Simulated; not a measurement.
# GeP (sextet): one geometry, many settings

Aim: run GeP (sextet) at one geometry under a spread of methods and options, and see what each costs and gives.

The runs use an electronic-structure code, Gaussian basis; the settings change from run to run.

16 further runs of the same task are left out: 8 that didn't finish, 8 set aside as unsound or not needed.

## 1. The geometry

The geometry is a PBE0/def2-TZVP stationary point (not a proven minimum) of the parent state, kept for this charge and spin. No spin-orbit coupling is included. The filled d shell of Ge may be among the frozen orbitals whatever the setting's name suggests; the logs give the count.

2 atoms, charge 0, spin multiplicity 6.

Atoms are counted from 1 here; the program's logs count them from 0.

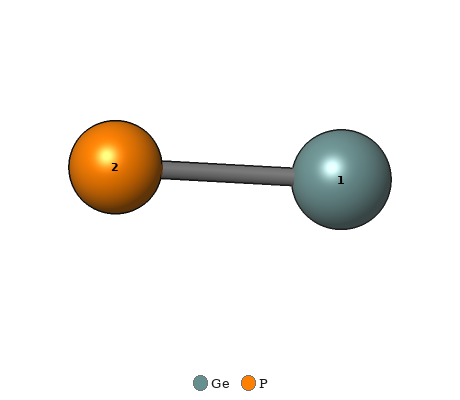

The structure; germanium teal, phosphorus orange; atoms are numbered from 1 in the order of the file.

Geometry (Å):

```xyz
2
GeP
Ge    0.0000    0.0000    0.0000
P     0.0000    0.0000    2.4277
```

## 2. HF/6-31G

Contents of in.yaml:

```yaml
crystal:
  periodic: [false, false, false]
  atoms:
    - {symbol: Ge, position_ang: [0.000000, 0.000000, 0.000000]}
    - {symbol: P, position_ang: [0.000000, 0.000000, 2.427700]}
basis:
  gaussian: {orbitals: 6-31G, fitting: {mean_field: def2-universal-jkfit}, point_charges: [{charge: -1.00, position_ang: [4.396, 0.997, 0.301]}]}
magnetization: {spin_polarized: false, initial_magnetization: 5}
hamiltonian: {xc: hf}
output: {forces: true, orbitals: {seedname: orbitals}}
```

On the command line:

```
dft run in.yaml --threads 1 --pin off --events-out ev --progress --plain --max-ram 2393MiB
```

Output:

```text
Functional definition: HF
  name "HF"
  cite "Fock, Z. Phys. 61, 126 (1930) doi:10.1007/BF01340294"
  parent pbe
  exchange = exact_x
  correlation = 0
394 factors; integrals over basis functions are off by at most 2.2e-3 eV
mean field evaluation 1: about -65732.2222 eV, gradient 8.2e0 eV
mean field evaluation 2: about -65732.9929 eV, gradient 3.4e0 eV
mean field evaluation 4: about -65733.0585 eV, gradient 2.8e-1 eV
mean field -65733.05904867 eV, -2415.6453645708 hartree, gradient 2.6e-5 eV, S^2 8.750000; 0 other end points of the search recorded, 0 dependent functions left out
the calculation of the forces begins
reference -65733.05904867 eV, -2415.6453645708 hartree; 26, 21 occupied and 16, 21 virtual orbitals, 394 factors
Total energy: -65733.05904867 eV, -2415.6453645708 hartree
Atom 0 at     0.000000     0.000000     0.000000 Å, force    -0.085332    -0.019353    -2.475196 eV/Å
Atom 1 at     0.000000     0.000000     2.427700 Å, force     0.106467     0.024146     2.417846 eV/Å
Dipole moment:     0.203637     0.046184     0.224361 e Å
```

Wall time 0.33 s (1 thread of Arm Neoverse V2, shared host).

## 3. CCSDT on UHF/cc-pVDZ

Contents of in.yaml:

```yaml
crystal:
  periodic: [false, false, false]
  atoms:
    - {symbol: Ge, position_ang: [0.000000, 0.000000, 0.000000]}
    - {symbol: P, position_ang: [0.000000, 0.000000, 2.427700]}
basis:
  gaussian: {orbitals: cc-pVDZ}
magnetization: {spin_polarized: true, initial_magnetization: 5}
correlation: {method: ccsdt, electrons: outside_noble_gas}
accuracy: high
```

Same command.

Output, shortened:

```text
Functional definition: HF
  name "HF"
  cite "Fock, Z. Phys. 61, 126 (1930) doi:10.1007/BF01340294"
  parent pbe
[...]
837 factors; integrals over basis functions are off by at most 4.4e-9 eV
[...]
mean field -65742.21961623 eV, -2415.9820092193 hartree, gradient 3.0e-8 eV, S^2 8.769432; 1 other end points of the search recorded, 0 dependent functions left out
determinant -65742.21961623 eV, -2415.9820092193 hartree, with singles and doubles -65746.18106498 eV, -2416.1275897757 hartree
determinant -65739.41716746 eV, -2415.8790211269 hartree, with singles and doubles -65743.47131336 eV, -2416.0280082406 hartree
19 core orbitals not correlated: weight in the atoms' cores, before any rotation towards them, 1.000 or more for the frozen orbitals, at most 0.000 for the correlated occupied ones
reference -65742.21961623 eV, -2415.9820092193 hartree; 7, 2 occupied and 19, 24 virtual orbitals, 837 factors
second order -3.14198718 eV of doubles, -0.00000000 eV of singles
cycle   1  -3.73789435 eV  change   -6.0e-1 eV  update   7.1e-2
[...]
cycle  24  -4.08863592 eV  change   2.1e-10 eV  update  5.8e-10
Total energy: -65746.30825215 eV, -2416.1322638182 hartree
```

Run time: 4.1 s. Hardware: 1 thread of Arm Neoverse V2, shared host.

From the report: ⟨S²⟩ of the determinant 8.769 (pure sextet: 8.75); correlation -4.0886 eV; T1 0.018; largest double amplitude 0.10.

## 4. CCSDT(Q)/B/cc-pVDZ

Contents of in.yaml:

```yaml
crystal:
  periodic: [false, false, false]
  atoms:
    - {symbol: Ge, position_ang: [0.000000, 0.000000, 0.000000]}
    - {symbol: P, position_ang: [0.000000, 0.000000, 2.427700]}
basis:
  gaussian: {orbitals: cc-pVDZ}
magnetization: {spin_polarized: false, initial_magnetization: 5}
hamiltonian: {xc: {name: B3LYP}}
correlation: {method: ccsdt_q_b, electrons: outside_noble_gas}
scf: {lower_state_search: light}
```

Same command.

Output, shortened:

```text
Functional definition: B3LYP
  name "B3LYP"
  cite "Stephens, Devlin, Chabalowski & Frisch, J. Phys. Chem. 98, 11623 (1994) doi:10.1021/j100096a001"
  cite "Becke, Phys. Rev. A 38, 3098 (1988) doi:10.1103/PhysRevA.38.3098"
  cite "Lee, Yang & Parr, Phys. Rev. B 37, 785 (1988) doi:10.1103/PhysRevB.37.785"
  cite "Vosko, Wilk & Nusair, Can. J. Phys. 58, 1200 (1980) doi:10.1139/p80-159"
[...]
852 factors; integrals over basis functions are off by at most 2.3e-7 eV
[...]
mean field -65802.83606823 eV, -2418.2096227432 hartree, gradient 2.0e-6 eV, S^2 8.750000; 0 other end points of the search recorded, 0 dependent functions left out
19 core orbitals not correlated: weight in the atoms' cores, before any rotation towards them, 0.999 or more for the frozen orbitals, at most 0.000 for the correlated occupied ones
reference -65741.76455070 eV, -2415.9652858696 hartree; 7, 2 occupied and 19, 24 virtual orbitals, 852 factors
second order -3.29386992 eV of doubles, -0.14887674 eV of singles
cycle   1  -4.00467871 eV  change   -5.6e-1 eV  update   6.7e-2
[...]
cycle  15  -4.31496458 eV  change    4.7e-7 eV  update   2.8e-7
perturbative correction -0.00753641 eV, -0.0002769580 hartree
Total energy: -65746.08705169 eV, -2416.1241348512 hartree
```

It took 5.5 s on 1 thread of Arm Neoverse V2, shared host.

From the report: correlation -4.3225 eV; T1 0.018; largest double amplitude 0.10. The orbitals are Kohn-Sham ones, so correlation energy and T1 don't compare with those on Hartree-Fock orbitals.

## 5. CCSD on UHF/pcseg-2

Contents of in.yaml:

```yaml
crystal:
  periodic: [false, false, false]
  atoms:
    - {symbol: Ge, position_ang: [0.000000, 0.000000, 0.000000]}
    - {symbol: P, position_ang: [0.000000, 0.000000, 2.427700]}
basis:
  gaussian: {orbitals: pcseg-2, point_charges: [{charge: -0.50, position_ang: [4.771, -0.956, 0.872]}]}
magnetization: {spin_polarized: true, initial_magnetization: 5}
correlation: {method: ccsd, electrons: outside_noble_gas}
output: {forces: true}
```

Launched as before.

Output, shortened:

```text
Functional definition: HF
  name "HF"
  cite "Fock, Z. Phys. 61, 126 (1930) doi:10.1007/BF01340294"
  parent pbe
[...]
522 factors; integrals over basis functions are off by at most 8.1e-4 eV
[...]
mean field -65743.39303300 eV, -2416.0251314903 hartree, gradient 3.1e-6 eV, S^2 8.770800; 2 other end points of the search recorded, 0 dependent functions left out
determinant -65743.39303300 eV, -2416.0251314903 hartree, with singles and doubles -65748.03439685 eV, -2416.1956984660 hartree
determinant -65740.76740929 eV, -2415.9286415986 hartree, with singles and doubles -65745.51786867 eV, -2416.1032177611 hartree
determinant -65740.68425534 eV, -2415.9255857475 hartree, with singles and doubles -65745.44054821 eV, -2416.1003762865 hartree
19 core orbitals not correlated: weight in the atoms' cores, before any rotation towards them, 1.000 or more for the frozen orbitals, at most 0.000 for the correlated occupied ones
reference -65743.39303300 eV, -2416.0251314903 hartree; 7, 2 occupied and 51, 56 virtual orbitals, 522 factors
second order -3.84964768 eV of doubles, -0.00000000 eV of singles
cycle   1  -4.62145985 eV  change   -2.5e-1 eV  update   1.6e-2
[...]
cycle  11  -4.63557545 eV  change   -1.2e-7 eV  update   7.7e-7
[...]
Total energy: -65748.02860845 eV, -2416.1954857460 hartree
Atom 0 at     0.000000     0.000000     0.000000 Å, force    -0.049700     0.009959    -1.410763 eV/Å
Atom 1 at     0.000000     0.000000     2.427700 Å, force     0.051980    -0.010416     1.384730 eV/Å
Dipole moment:     0.103566    -0.020752     0.333243 e Å
```

Run time: 8.5 s. Hardware: 1 thread of Arm Neoverse V2, shared host.

From the report: ⟨S²⟩ of the determinant 8.771 (pure sextet: 8.75); correlation -4.6356 eV; T1 0.020; largest double amplitude 0.07.

## 6. CCSD on UHF/def2-SVP

Contents of in.yaml:

```yaml
crystal:
  periodic: [false, false, false]
  atoms:
    - {symbol: Ge, position_ang: [0.000000, 0.000000, 0.000000]}
    - {symbol: P, position_ang: [0.000000, 0.000000, 2.427700]}
basis:
  gaussian: {orbitals: def2-SVP}
magnetization: {spin_polarized: true, initial_magnetization: 5}
correlation: {method: ccsd, electrons: outside_noble_gas}
```

Launched as before.

Output, shortened:

```text
Functional definition: HF
  name "HF"
  cite "Fock, Z. Phys. 61, 126 (1930) doi:10.1007/BF01340294"
  parent pbe
[...]
474 factors; integrals over basis functions are off by at most 9.1e-4 eV
[...]
mean field -65732.84177411 eV, -2415.6373798781 hartree, gradient 2.9e-6 eV, S^2 8.769534; 1 other end points of the search recorded, 0 dependent functions left out
determinant -65732.84177411 eV, -2415.6373798781 hartree, with singles and doubles -65736.76825706 eV, -2415.7816754652 hartree
determinant -65729.95740893 eV, -2415.5313814127 hartree, with singles and doubles -65733.97390104 eV, -2415.6789847754 hartree
19 core orbitals not correlated: weight in the atoms' cores, before any rotation towards them, 1.000 or more for the frozen orbitals, at most 0.000 for the correlated occupied ones
reference -65732.84177411 eV, -2415.6373798781 hartree; 7, 2 occupied and 24, 29 virtual orbitals, 474 factors
second order -3.11539332 eV of doubles, -0.00000000 eV of singles
cycle   1  -3.92651791 eV  change   -3.5e-5 eV  update   7.1e-4
[...]
cycle   6  -3.92655222 eV  change   -6.6e-6 eV  update   3.7e-6
Total energy: -65736.76832633 eV, -2415.7816780105 hartree
```

Wall time 1.4 s (1 thread of Arm Neoverse V2, shared host).

From the report: ⟨S²⟩ of the determinant 8.770 (pure sextet: 8.75); correlation -3.9266 eV; T1 0.018; largest double amplitude 0.09.

## 7. CCSD(T) on ROHF/def2-mTZVP

Contents of in.yaml:

```yaml
crystal:
  periodic: [false, false, false]
  atoms:
    - {symbol: Ge, position_ang: [0.000000, 0.000000, 0.000000]}
    - {symbol: P, position_ang: [0.000000, 0.000000, 2.427700]}
basis:
  gaussian: {orbitals: def2-mTZVP}
magnetization: {spin_polarized: false, initial_magnetization: 5}
correlation: {method: ccsd_t, electrons: outside_noble_gas}
```

Launched as before.

Output, shortened:

```text
Functional definition: HF
  name "HF"
  cite "Fock, Z. Phys. 61, 126 (1930) doi:10.1007/BF01340294"
  parent pbe
[...]
511 factors; integrals over basis functions are off by at most 7.9e-4 eV
[...]
mean field -65742.82014474 eV, -2416.0040782353 hartree, gradient 4.7e-6 eV, S^2 8.750000; 1 other end points of the search recorded, 0 dependent functions left out
[...]
determinant -65742.82014474 eV, -2416.0040782353 hartree, with singles and doubles -65746.81858710 eV, -2416.1510182816 hartree
determinant -65740.14366097 eV, -2415.9057192710 hartree, with singles and doubles -65744.18064203 eV, -2416.0540755886 hartree
19 core orbitals not correlated: weight in the atoms' cores, before any rotation towards them, 1.000 or more for the frozen orbitals, at most 0.000 for the correlated occupied ones
reference -65742.82014474 eV, -2416.0040782353 hartree; 7, 2 occupied and 32, 37 virtual orbitals, 511 factors
second order -3.17250047 eV of doubles, -0.07284972 eV of singles
cycle   1  -3.98585542 eV  change   -8.1e-2 eV  update   7.8e-3
[...]
cycle   8  -3.98872678 eV  change    2.6e-7 eV  update   4.8e-6
perturbative correction -0.10851597 eV, -0.0039878883 hartree
Total energy: -65746.91738749 eV, -2416.1546491292 hartree
```

It took 1.8 s on 1 thread of Arm Neoverse V2, shared host.

From the report: correlation -4.0972 eV; T1 0.016; largest double amplitude 0.09.

## 8. CCSDT/cc-pVDZ

Contents of in.yaml:

```yaml
crystal:
  periodic: [false, false, false]
  atoms:
    - {symbol: Ge, position_ang: [0.000000, 0.000000, 0.000000]}
    - {symbol: P, position_ang: [0.000000, 0.000000, 2.427700]}
basis:
  gaussian: {orbitals: cc-pVDZ}
magnetization: {spin_polarized: false, initial_magnetization: 5}
hamiltonian: {xc: {name: PBE0}}
correlation: {method: ccsdt, electrons: outside_noble_gas, diis_vectors: 1}
output: {forces: true}
```

Same command.

Output, shortened:

```text
Functional definition: PBE0
  name "PBE0"
  cite "Adamo & Barone, J. Chem. Phys. 110, 6158 (1999) doi:10.1063/1.478522"
  cite "Perdew, Burke & Ernzerhof, Phys. Rev. Lett. 77, 3865 (1996) doi:10.1103/PhysRevLett.77.3865"
  parent pbe
[...]
852 factors; integrals over basis functions are off by at most 2.3e-7 eV
[...]
mean field -65790.70285736 eV, -2417.7637354680 hartree, gradient 2.6e-6 eV, S^2 8.750000; 0 other end points of the search recorded, 0 dependent functions left out
19 core orbitals not correlated: weight in the atoms' cores, before any rotation towards them, 0.999 or more for the frozen orbitals, at most 0.000 for the correlated occupied ones
reference -65741.83437091 eV, -2415.9678517151 hartree; 7, 2 occupied and 19, 24 virtual orbitals, 852 factors
second order -3.29417806 eV of doubles, -0.13346162 eV of singles
cycle   1  -3.98540674 eV  change   -5.6e-1 eV  update   6.7e-2
[...]
cycle  24  -4.29619366 eV  change   -6.4e-7 eV  update   1.1e-6
[...]
Total energy: -65746.13056457 eV, -2416.1257339202 hartree
Atom 0 at     0.000000     0.000000     0.000000 Å, force     0.000000     0.000000    -1.756304 eV/Å
Atom 1 at     0.000000     0.000000     2.427700 Å, force     0.000000     0.000000     1.756304 eV/Å
Dipole moment:    -0.000000    -0.000000     0.327356 e Å
```

Wall time 16 s (1 thread of Arm Neoverse V2, shared host); peak memory 0.25 GiB.

From the report: correlation -4.2962 eV; T1 0.016; largest double amplitude 0.10. The orbitals are Kohn-Sham ones, so correlation energy and T1 don't compare with those on Hartree-Fock orbitals.

## 9. NEVPT2(9,7)/cc-pVDZ

Contents of in.yaml:

```yaml
crystal:
  periodic: [false, false, false]
  atoms:
    - {symbol: Ge, position_ang: [0.000000, 0.000000, 0.000000]}
    - {symbol: P, position_ang: [0.000000, 0.000000, 2.427700]}
basis:
  gaussian: {orbitals: cc-pVDZ}
magnetization: {spin_polarized: false, initial_magnetization: 5}
correlation: {method: sc_nevpt2, electrons: outside_noble_gas, active_space: {window: {electrons: 9, orbitals: 7}, states: [{multiplicity: 6, weights: [0.5, 1, 0.5]}]}}
accuracy: high
scf: {lower_state_search: light}
output: {forces: true}
```

The command is unchanged.

Output, shortened:

```text
Functional definition: HF
  name "HF"
  cite "Fock, Z. Phys. 61, 126 (1930) doi:10.1007/BF01340294"
  parent pbe
[...]
837 factors; integrals over basis functions are off by at most 4.4e-9 eV
[...]
mean field -65742.07509226 eV, -2415.9766980617 hartree, gradient 8.7e-8 eV, S^2 8.750000; 0 other end points of the search recorded, 0 dependent functions left out
reference -65742.07509226 eV, -2415.9766980617 hartree; 26, 21 occupied and 19, 24 virtual orbitals, 837 factors
state -65741.76384269 eV, -2415.9652598508 hartree
state -65737.62234890 eV, -2415.8130627614 hartree
state -65737.57608742 eV, -2415.8113626831 hartree
state -65741.76384269 eV, -2415.9652598508 hartree; corrected -65744.97216068 eV, -2416.0831633625 hartree
state -65737.62234890 eV, -2415.8130627614 hartree; corrected -65740.44653201 eV, -2415.9168495762 hartree
state -65737.57608742 eV, -2415.8113626831 hartree; corrected -65740.43978546 eV, -2415.9166016450 hartree
[...]
Total energy: -65741.57625254 eV, -2415.9583660399 hartree
Atom 0 at     0.000000     0.000000     0.000000 Å, force    -0.000000    -0.000000     0.615529 eV/Å
Atom 1 at     0.000000     0.000000     2.427700 Å, force     0.000000     0.000000    -0.615529 eV/Å
Dipole moment:    -0.000000     0.000000    -0.093026 e Å
```

Run time: 4.8 s. Hardware: 1 thread of Arm Neoverse V2, shared host.

From the report: 9 determinants; active occupations (of the averaged states) 2.00, 1.50, 1.25, 1.25, 1.00, 1.00, 1.00.

## 10. CASCI(7,6)/STO-3G

Contents of in.yaml:

```yaml
crystal:
  periodic: [false, false, false]
  atoms:
    - {symbol: Ge, position_ang: [0.000000, 0.000000, 0.000000]}
    - {symbol: P, position_ang: [0.000000, 0.000000, 2.427700]}
basis:
  gaussian: {orbitals: STO-3G, fitting: {mean_field: def2-universal-jkfit}}
magnetization: {spin_polarized: false, initial_magnetization: 5}
correlation: {active_space: {window: {electrons: 7, orbitals: 6}, fixed_orbitals: true}}
```

Launched as before.

Output:

```text
Functional definition: HF
  name "HF"
  cite "Fock, Z. Phys. 61, 126 (1930) doi:10.1007/BF01340294"
  parent pbe
  exchange = exact_x
  correlation = 0
394 factors; integrals over basis functions are off by at most 1.6e-2 eV
mean field evaluation 1: about -64994.6372 eV, gradient 5.1e0 eV
mean field evaluation 2: about -64995.0369 eV, gradient 1.0e0 eV
mean field evaluation 4: about -64995.0543 eV, gradient 2.3e-1 eV
mean field evaluation 8: about -64995.0597 eV, gradient 8.9e-7 eV
mean field -64995.05965941 eV, -2388.5243872495 hartree, gradient 8.9e-7 eV, S^2 8.750000; 0 other end points of the search recorded, 0 dependent functions left out
reference -64995.05965941 eV, -2388.5243872495 hartree; 26, 21 occupied and 1, 6 virtual orbitals, 394 factors
state -64995.05965941 eV, -2388.5243872495 hartree
Total energy: -64995.05965941 eV, -2388.5243872495 hartree
```

Wall time 0.15 s (1 thread of Arm Neoverse V2, shared host).

From the report: 2 determinants; active occupations 2.00, 1.00, 1.00, 1.00, 1.00, 1.00. With so small a space the active step adds no correlation: the energy is the mean field's.

## 11. All runs side by side

Where basis and cores are those of an earlier UCCSDT(Q)/cc-pVDZ run (-65746.3155 eV), and the state is the same kind, the miss against it is given.

```
                                       level         correlated  functions  energy (eV)  from UCCSDT(Q) (meV)    time
            HF/6-31G (beside a point charge)                            42  -65733.0590                        0.33 s
                        CCSDT on UHF/cc-pVDZ  outside noble gas         45  -65746.3083                   7.3   4.1 s
      CCSDT(Q)/B/cc-pVDZ (on B3LYP orbitals)  outside noble gas         45  -65746.0871                 228.5   5.5 s
 CCSD on UHF/pcseg-2 (beside a point charge)  outside noble gas         77  -65748.0286                         8.5 s
                        CCSD on UHF/def2-SVP  outside noble gas         50  -65736.7683                         1.4 s
                  CCSD(T) on ROHF/def2-mTZVP  outside noble gas         58  -65746.9174                         1.8 s
            CCSDT/cc-pVDZ (on PBE0 orbitals)  outside noble gas         45  -65746.1306                 185.0    16 s
NEVPT2(9,7)/cc-pVDZ (mean of several states)  outside noble gas         45  -65741.5763                         4.8 s
                           CASCI(7,6)/STO-3G                            27  -64995.0597                        0.15 s
```

## 12. Results

| quantity | value |
| --- | --- |
| runs | 9 |
| quickest | CASCI(7,6)/STO-3G, 0.15 s |
| slowest | CCSDT/cc-pVDZ (on PBE0 orbitals), 16 s |

Total energies in different bases, with other cores or another treatment of relativity can't be set against each other. CCSDT/cc-pVDZ (on PBE0 orbitals) took 104 times as long as CASCI(7,6)/STO-3G; the jobs differ in more than the method. Among the correlated runs with a miss given, it spans +7 to +228 meV. Cores frozen from Kohn-Sham orbitals shift the total energy.
